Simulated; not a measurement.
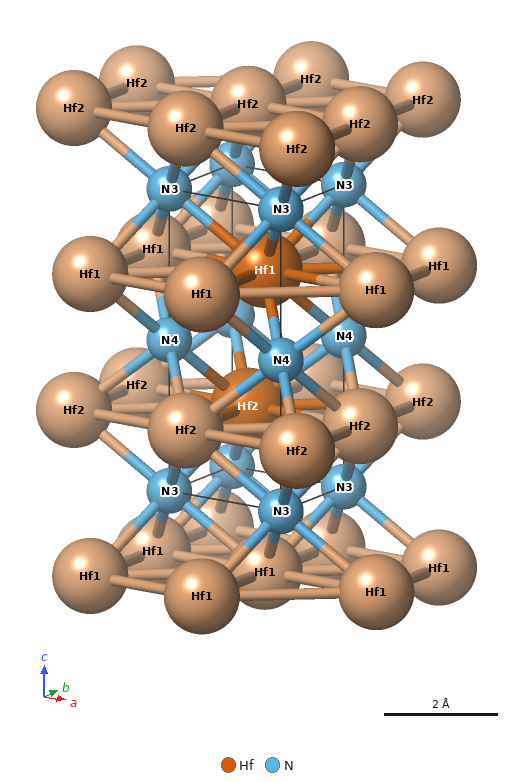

Figure 1. The structure as given in the input (ball-and-stick view of the cell of the calculation, seen slightly off an axis; neighbours outside the cell are drawn fainter; atoms are numbered from 1 in the order of the input). An atom can appear more than once, as a periodic image.

HfN: geometry relaxation (part 1 of 2)

HfN (P6₃/mmc, 4 atoms in the cell), computed with DFT, r2SCAN, plane waves, PAW, no spin polarisation.

The structure derives from a Materials Project entry. Some settings of this run were made unusual or wrong on purpose. Figures and captions count atoms from 1; the log counts them from 0 in places.

Output
```
Warning: basis.ecutrho_ratio = 1 (ecutrho = 500 eV) is below the records' recommended 2000 eV
settings of this run that can trade accuracy for cost: basis.ecutrho_ratio < 4. Do not mix this run's numbers with those of runs without the same settings; the input reference describes each key
The last accepted step is kept in [file] (removed where the run ends without a failure and the disk answers)
Engine: dft, x86_64-unknown-linux-gnu
Pseudopotentials: kind: paw
Pseudopotential: Hf, paw, valence charge 26, recommended cutoff 500 eV (meta_gga), Hf.paw
Pseudopotential: N, paw, valence charge 5, recommended cutoff 500 eV (meta_gga), N.paw
Functional definition: r2SCAN
  parameter k0 = 0.174
  parameter k1 = 0.065
  parameter a1 = 4.9479
  exchange = r2scan_x(k0 = k0, k1 = k1, a1 = a1)
  correlation = r2scan_c
Crystal: 4 atoms, lattice volume = 46.073 Å³
Basis set: ecut = 500 eV, 1159 PW (Γ), exchange–correlation on 72×72×120 points (64 copies of the dense FFT grid, shifted against one another)
Bands: 38, of which v1, the nominal top of the filled ones, is band 31 counted from 1 (30 counted from 0)
Symmetry: 24 space group operations
Space group: P63/mmc (ITA 194), of the structure as read, at distance tolerance 3.6e-5 Å
k-points: 185 of 2592
Non-local potential: Hf, projectors of the file, l = 0: 3, l = 1: 2, l = 2: 2, l = 3: 3
Non-local potential: N, projectors of the file, l = 0: 2, l = 1: 2, l = 2: 1
PAW form: soft (Blöchl's): semilocal exchange-correlation on the pseudo side does not see the compensation charge
PAW frozen core: Hf, regenerated for the run's functional (the file was generated under x = pbe(κ = 0.804, μ = 0.2195149727645171), c = pbe(β = 0.06672455060314922))
PAW frozen core: N, regenerated for the run's functional (the file was generated under x = pbe(κ = 0.804, μ = 0.2195149727645171), c = pbe(β = 0.06672455060314922))
PAW one-centre angular grid: Hf, 974 points (default); XC on 160 Gauss nodes
PAW one-centre angular grid: N, 302 points (default); XC on 160 Gauss nodes
Initial density: superposition of atomic densities (neutral atoms: chi_scale 0, normalization atom), corrected by the library's trained network
Initial wavefunctions: pseudopotential atomic-orbital guess
Functional: x = r2scan, c = r2scan; τ floored in thin density (d = 2e-4 eV/Å³)
SCF iter   1: F=—  HF=-32243.464940 eV  |F-HF|=—  |Δ(HF+E_count)|=         —  Δρ=1.61e-2  dr2=1.03e-1  dr2_τ=3.72e-1  ethr=1.77e-3  ⟨swp⟩=5.0  Hψ=22650  notcnv=0  defer=87
preconditioner: auto → Kerker (q_TF=auto, 2.867 Å⁻¹)  [metal: Δε(μ)=0.012 eV  Ē_g=19.369 eV  σ=0.100 eV  W_gap=0.07  n_scr=22 (ndim 8)  ℏωp=41.7 eV  f_vac=0.000  D(μ)=0.54/eV (n_scr^D=2)]
SCF iter   2: F=—  HF=-32243.553978 eV  |F-HF|=—  |Δ(HF+E_count)|=   8.90e-2  Δρ=8.75e-3  dr2=3.46e-2  dr2_τ=1.28e-3  ethr=1.67e-4  ⟨swp⟩=2.0  Hψ=15224  notcnv=0  defer=316
SCF iter   3: F=—  HF=-32243.548014 eV  |F-HF|=—  |Δ(HF+E_count)|=   5.96e-3  Δρ=5.34e-3  dr2=9.24e-3  dr2_τ=5.31e-4  ethr=5.59e-5  ⟨swp⟩=2.0  Hψ=10511  notcnv=0  defer=316
SCF iter   4: F=—  HF=-32243.546920 eV  |F-HF|=—  |Δ(HF+E_count)|=   1.09e-3  Δρ=1.71e-3  dr2=9.15e-4  dr2_τ=4.11e-5  ethr=1.49e-5  ⟨swp⟩=2.8  Hψ=12287  notcnv=0  defer=316
SCF iter   5: F=—  HF=-32243.546912 eV  |F-HF|=—  |Δ(HF+E_count)|=   8.16e-6  Δρ=4.04e-4  dr2=1.07e-4  dr2_τ=4.67e-6  ethr=1.48e-6  ⟨swp⟩=2.9  Hψ=12293  notcnv=0  defer=316
SCF iter   6: F=—  HF=-32243.546906 eV  |F-HF|=—  |Δ(HF+E_count)|=   5.85e-6  Δρ=2.68e-4  dr2=2.92e-5  dr2_τ=3.01e-6  ethr=1.72e-7  ⟨swp⟩=2.0  Hψ=12451  notcnv=0  defer=316
SCF iter   7: F=—  HF=-32243.546910 eV  |F-HF|=—  |Δ(HF+E_count)|=   4.11e-6  Δρ=3.78e-5  dr2=5.47e-7  dr2_τ=5.02e-8  ethr=4.71e-8  ⟨swp⟩=2.0  Hψ=10973  notcnv=0  defer=316
SCF iter   8: F=—  HF=-32243.546910 eV  |F-HF|=—  |Δ(HF+E_count)|=   6.07e-8  Δρ=2.53e-5  dr2=3.24e-7  dr2_τ=1.85e-8  ethr=1.61e-10  ⟨swp⟩=9.5  Hψ=33683  notcnv=0
SCF iter   9: F=-32243.546910 eV  HF=-32243.546910 eV  |F-HF|=9.13e-9  |Δ(HF+E_count)|=   4.83e-8  Δρ=5.16e-6  dr2=1.37e-8  dr2_τ=7.13e-10  ethr=1.61e-10  ⟨swp⟩=3.0  Hψ=28365  notcnv=0
SCF 1 converged in 9 iterations: F = -32243.546910 eV  dr2 = 1.37e-8
  greatest PAW one-centre occupation: 1.000 electrons in one spin orbital (limit 2), on the Hf atom at site 1 (counted from 0), in its partial waves of l = 0
relax step   1: F+E_penalty+E_count = -32243.54691020 eV  Δ(F+E_penalty+E_count) = +0.000e0 eV  max|allowed force component| = 6.476e-17 eV/Å  Δτ_max = 0.0000 Å  P = +6.266 GPa  Ω = 46.073 Å³  (9 SCF iters, dr2 threshold 1.00e-7 eV, accepted)
Crystal: 4 atoms, lattice volume = 47.715 Å³
Basis set: ecut = 500 eV, 1201 PW (Γ), exchange–correlation on 72×72×120 points (64 copies of the dense FFT grid, shifted against one another)
Initial density: handed on by an earlier stage of this run
Initial wavefunctions: those handed on with the density
iter 1 solved again at ethr=6.23e-6 eV; its pass at ethr=3.10e-3 eV (dr2=3.86e-3 eV) is discarded
SCF iter   1: F=—  HF=-32243.502339 eV  |F-HF|=—  |Δ(HF+E_count)|=         —  Δρ=3.37e-3  dr2=3.83e-3  dr2_τ=5.42e-2  ethr=6.23e-6  ⟨swp⟩=1.7  Hψ=34442  notcnv=0
preconditioner: auto → Kerker (q_TF=auto, 2.850 Å⁻¹)  [metal: Δε(μ)=0.021 eV  Ē_g=19.042 eV  σ=0.100 eV  W_gap=0.12  n_scr=22 (ndim 8)  ℏωp=40.9 eV  f_vac=0.000  D(μ)=0.52/eV (n_scr^D=2)]
SCF iter   2: F=—  HF=-32243.559874 eV  |F-HF|=—  |Δ(HF+E_count)|=   5.75e-2  Δρ=2.31e-3  dr2=2.61e-3  dr2_τ=3.96e-5  ethr=6.18e-6  ⟨swp⟩=2.0  Hψ=12899  notcnv=0
SCF iter   3: F=—  HF=-32243.559769 eV  |F-HF|=—  |Δ(HF+E_count)|=   1.05e-4  Δρ=1.56e-3  dr2=1.04e-3  dr2_τ=2.64e-4  ethr=4.21e-6  ⟨swp⟩=2.0  Hψ=12768  notcnv=0
SCF iter   4: F=—  HF=-32243.559568 eV  |F-HF|=—  |Δ(HF+E_count)|=   2.01e-4  Δρ=4.66e-4  dr2=9.26e-5  dr2_τ=7.35e-7  ethr=1.67e-6  ⟨swp⟩=2.0  Hψ=11233  notcnv=0
SCF iter   5: F=—  HF=-32243.559572 eV  |F-HF|=—  |Δ(HF+E_count)|=   3.83e-6  Δρ=1.08e-4  dr2=4.43e-6  dr2_τ=1.27e-6  ethr=1.49e-7  ⟨swp⟩=2.0  Hψ=12755  notcnv=0
SCF iter   6: F=—  HF=-32243.559576 eV  |F-HF|=—  |Δ(HF+E_count)|=   4.22e-6  Δρ=8.84e-5  dr2=3.93e-6  dr2_τ=2.98e-7  ethr=7.14e-9  ⟨swp⟩=2.0  Hψ=11528  notcnv=0
SCF iter   7: F=—  HF=-32243.559575 eV  |F-HF|=—  |Δ(HF+E_count)|=   1.23e-6  Δρ=5.42e-5  dr2=1.11e-6  dr2_τ=7.62e-8  ethr=6.33e-9  ⟨swp⟩=2.0  Hψ=12763  notcnv=0
SCF iter   8: F=-32243.559575 eV  HF=-32243.559575 eV  |F-HF|=1.44e-7  |Δ(HF+E_count)|=   2.02e-7  Δρ=2.36e-5  dr2=2.72e-7  dr2_τ=1.42e-8  ethr=6.45e-10  ⟨swp⟩=4.3  Hψ=25579  notcnv=0
SCF 2 converged in 8 iterations: F = -32243.559575 eV  dr2 = 2.72e-7
relax step   2: F+E_penalty+E_count = -32243.55957483 eV  Δ(F+E_penalty+E_count) = -1.266e-2 eV  max|allowed force component| = 1.388e-17 eV/Å  Δτ_max = 0.0000 Å  P = -2.752 GPa  Ω = 47.715 Å³  energy of the carried Pulay correction = -9.267e-4 eV  (8 SCF iters, dr2 threshold 4.00e-7 eV, accepted)
Crystal: 4 atoms, lattice volume = 47.298 Å³
Basis set: ecut = 500 eV, 1161 PW (Γ), exchange–correlation on 72×72×120 points (64 copies of the dense FFT grid, shifted against one another)
iter 1 solved again at ethr=1.14e-6 eV; its pass at ethr=3.10e-3 eV (dr2=7.08e-4 eV) is discarded
SCF iter   1: F=—  HF=-32243.557854 eV  |F-HF|=—  |Δ(HF+E_count)|=         —  Δρ=1.66e-3  dr2=7.17e-4  dr2_τ=8.07e-3  ethr=1.14e-6  ⟨swp⟩=2.0  Hψ=38348  notcnv=0
preconditioner: auto → Kerker (q_TF=auto, 2.854 Å⁻¹)  [metal: Δε(μ)=0.003 eV  Ē_g=19.048 eV  σ=0.100 eV  W_gap=0.01  n_scr=22 (ndim 8)  ℏωp=41.1 eV  f_vac=0.000  D(μ)=0.55/eV (n_scr^D=2)]
SCF iter   2: F=—  HF=-32243.565377 eV  |F-HF|=—  |Δ(HF+E_count)|=   7.52e-3  Δρ=8.85e-4  dr2=2.29e-4  dr2_τ=5.25e-6  ethr=1.14e-6  ⟨swp⟩=2.0  Hψ=12790  notcnv=0
SCF iter   3: F=—  HF=-32243.565418 eV  |F-HF|=—  |Δ(HF+E_count)|=   4.04e-5  Δρ=4.29e-4  dr2=7.66e-5  dr2_τ=1.76e-5  ethr=3.69e-7  ⟨swp⟩=2.0  Hψ=12766  notcnv=0
SCF iter   4: F=—  HF=-32243.565410 eV  |F-HF|=—  |Δ(HF+E_count)|=   7.36e-6  Δρ=2.05e-4  dr2=1.94e-5  dr2_τ=7.03e-7  ethr=1.24e-7  ⟨swp⟩=2.0  Hψ=9931  notcnv=0
SCF iter   5: F=—  HF=-32243.565410 eV  |F-HF|=—  |Δ(HF+E_count)|=   2.59e-7  Δρ=6.06e-5  dr2=1.85e-6  dr2_τ=1.45e-7  ethr=3.14e-8  ⟨swp⟩=2.0  Hψ=10637  notcnv=0
SCF iter   6: F=—  HF=-32243.565411 eV  |F-HF|=—  |Δ(HF+E_count)|=   5.97e-7  Δρ=3.55e-5  dr2=7.44e-7  dr2_τ=4.54e-8  ethr=2.98e-9  ⟨swp⟩=2.9  Hψ=15112  notcnv=0
SCF iter   7: F=-32243.565410 eV  HF=-32243.565410 eV  |F-HF|=1.40e-7  |Δ(HF+E_count)|=   1.92e-7  Δρ=2.50e-5  dr2=3.06e-7  dr2_τ=1.64e-8  ethr=6.45e-10  ⟨swp⟩=4.3  Hψ=25621  notcnv=0
the search or the solves at the SCF's close seem to have found levels that the self-consistency loop had missed (the run counts 1). By its estimate they hold under 1e-12 electrons; where the run keeps them, the occupations were computed again with them
SCF 3 converged in 7 iterations: F = -32243.565410 eV  dr2 = 3.06e-7
relax step   3: F+E_penalty+E_count = -32243.56541018 eV  Δ(F+E_penalty+E_count) = -5.835e-3 eV  max|allowed force component| = 7.401e-17 eV/Å  Δτ_max = 0.0000 Å  P = -0.606 GPa  Ω = 47.298 Å³  energy of the carried Pulay correction = -6.789e-4 eV  (7 SCF iters, dr2 threshold 4.00e-7 eV, accepted)
Crystal: 4 atoms, lattice volume = 47.181 Å³
iter 1 solved again at ethr=2.00e-7 eV; its pass at ethr=3.10e-3 eV (dr2=1.24e-4 eV) is discarded
SCF iter   1: F=—  HF=-32243.566517 eV  |F-HF|=—  |Δ(HF+E_count)|=         —  Δρ=6.90e-4  dr2=1.24e-4  dr2_τ=1.18e-3  ethr=2.00e-7  ⟨swp⟩=2.9  Hψ=32613  notcnv=0
preconditioner: auto → Kerker (q_TF=auto, 2.855 Å⁻¹)  [metal: Δε(μ)=0.031 eV  Ē_g=19.061 eV  σ=0.100 eV  W_gap=0.17  n_scr=22 (ndim 8)  ℏωp=41.2 eV  f_vac=0.000  D(μ)=0.54/eV (n_scr^D=2)]
SCF iter   2: F=—  HF=-32243.567504 eV  |F-HF|=—  |Δ(HF+E_count)|=   9.88e-4  Δρ=3.58e-4  dr2=3.22e-5  dr2_τ=7.82e-7  ethr=2.00e-7  ⟨swp⟩=2.0  Hψ=12778  notcnv=0
SCF iter   3: F=—  HF=-32243.567512 eV  |F-HF|=—  |Δ(HF+E_count)|=   7.65e-6  Δρ=1.32e-4  dr2=6.16e-6  dr2_τ=1.02e-6  ethr=5.19e-8  ⟨swp⟩=2.0  Hψ=12759  notcnv=0
SCF iter   4: F=—  HF=-32243.567512 eV  |F-HF|=—  |Δ(HF+E_count)|=   3.90e-7  Δρ=6.90e-5  dr2=1.89e-6  dr2_τ=7.87e-8  ethr=9.94e-9  ⟨swp⟩=2.0  Hψ=8626  notcnv=0
SCF iter   5: F=-32243.567513 eV  HF=-32243.567513 eV  |F-HF|=6.37e-9  |Δ(HF+E_count)|=   2.44e-7  Δρ=2.22e-5  dr2=2.34e-7  dr2_τ=1.27e-8  ethr=6.45e-10  ⟨swp⟩=3.7  Hψ=28169  notcnv=0
the search or the solves at the SCF's close seem to have found levels that the self-consistency loop had missed (the run counts 1). By its estimate they hold under 1e-12 electrons; where the run keeps them, the occupations were computed again with them
SCF 4 converged in 5 iterations: F = -32243.567513 eV  dr2 = 2.34e-7
  greatest PAW one-centre occupation: 1.000 electrons in one spin orbital (limit 2), on the Hf atom at site 0 (counted from 0), in its partial waves of l = 0
relax step   4: F+E_penalty+E_count = -32243.56751259 eV  Δ(F+E_penalty+E_count) = -2.102e-3 eV  max|allowed force component| = 3.238e-17 eV/Å  Δτ_max = 0.0000 Å  P = -0.002 GPa  Ω = 47.181 Å³  energy of the carried Pulay correction = -6.220e-4 eV  (5 SCF iters, dr2 threshold 4.00e-7 eV, accepted)
Initial wavefunctions: pseudopotential atomic-orbital guess (no wavefunctions were taken with the density)
iter 1 solved again at ethr=2.79e-8 eV; its pass at ethr=3.10e-3 eV (dr2=1.73e-5 eV) is discarded
SCF iter   1: F=—  HF=-32243.568135 eV  |F-HF|=—  |Δ(HF+E_count)|=         —  Δρ=6.01e-5  dr2=3.89e-7  dr2_τ=9.83e-7  ethr=2.79e-8  ⟨swp⟩=3.1  Hψ=42347  notcnv=0
preconditioner: auto → Kerker (q_TF=auto, 2.855 Å⁻¹)  [metal: Δε(μ)=0.033 eV  Ē_g=19.063 eV  σ=0.100 eV  W_gap=0.18  n_scr=22 (ndim 8)  ℏωp=41.2 eV  f_vac=0.000  D(μ)=0.53/eV (n_scr^D=2)]
SCF iter   2: F=—  HF=-32243.568141 eV  |F-HF|=—  |Δ(HF+E_count)|=   5.56e-6  Δρ=3.35e-5  dr2=1.55e-7  dr2_τ=3.55e-9  ethr=6.27e-10  ⟨swp⟩=2.0  Hψ=12445  notcnv=0
SCF iter   3: F=—  HF=-32243.568141 eV  |F-HF|=—  |Δ(HF+E_count)|=   2.63e-7  Δρ=7.86e-6  dr2=2.59e-8  dr2_τ=2.15e-9  ethr=2.51e-10  ⟨swp⟩=2.0  Hψ=12765  notcnv=0
SCF iter   4: F=—  HF=-32243.568141 eV  |F-HF|=—  |Δ(HF+E_count)|=   3.88e-9  Δρ=4.04e-6  dr2=7.06e-9  dr2_τ=1.04e-9  ethr=4.17e-11  ⟨swp⟩=2.0  Hψ=12759  notcnv=0
SCF iter   5: F=—  HF=-32243.568141 eV  |F-HF|=—  |Δ(HF+E_count)|=   2.18e-9  Δρ=2.62e-6  dr2=1.40e-9  dr2_τ=2.81e-11  ethr=1.14e-11  ⟨swp⟩=2.2  Hψ=11998  notcnv=0
SCF iter   6: F=—  HF=-32243.568141 eV  |F-HF|=—  |Δ(HF+E_count)|=   1.00e-9  Δρ=5.01e-7  dr2=5.32e-11  dr2_τ=1.36e-11  ethr=2.25e-12  ⟨swp⟩=2.0  Hψ=12181  notcnv=0
SCF iter   7: F=-32243.568141 eV  HF=-32243.568141 eV  |F-HF|=2.18e-11  |Δ(HF+E_count)|=  5.46e-11  Δρ=1.40e-7  dr2=4.65e-12  dr2_τ=5.97e-13  ethr=1.00e-12  ⟨swp⟩=4.3  Hψ=25316  notcnv=0
SCF 5 converged in 7 iterations: F = -32243.568141 eV  dr2 = 4.65e-12
relax step   5: F+E_penalty+E_count = -32243.56814100 eV  Δ(F+E_penalty+E_count) = -6.284e-4 eV  max|allowed force component| = 5.551e-17 eV/Å  Δτ_max = 0.0000 Å  P = +0.001 GPa  Ω = 47.181 Å³  stress off target by 4.46e-2 GPa  SCF on the basis re-selected at this cell (its energy is not comparable with the rows above)  (7 SCF iters)
```

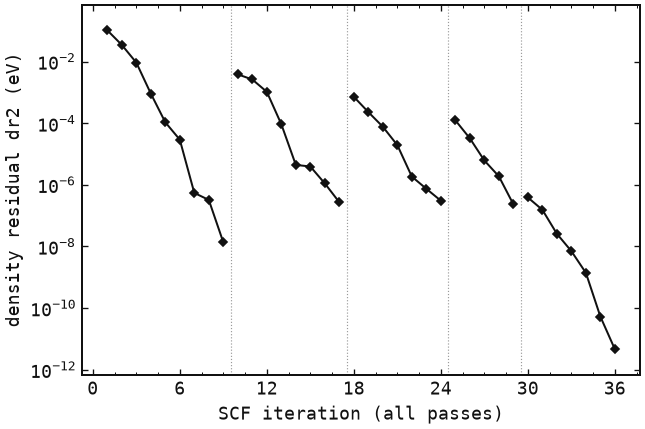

Figure 2. Convergence of the self-consistent field: density residual dr2 against the SCF iteration. The dotted lines part the SCF passes of the relaxation: geometry steps, rejected trials and re-solves on a re-selected basis. The 5 passes take 5 to 9 iterations each, 36 in all.
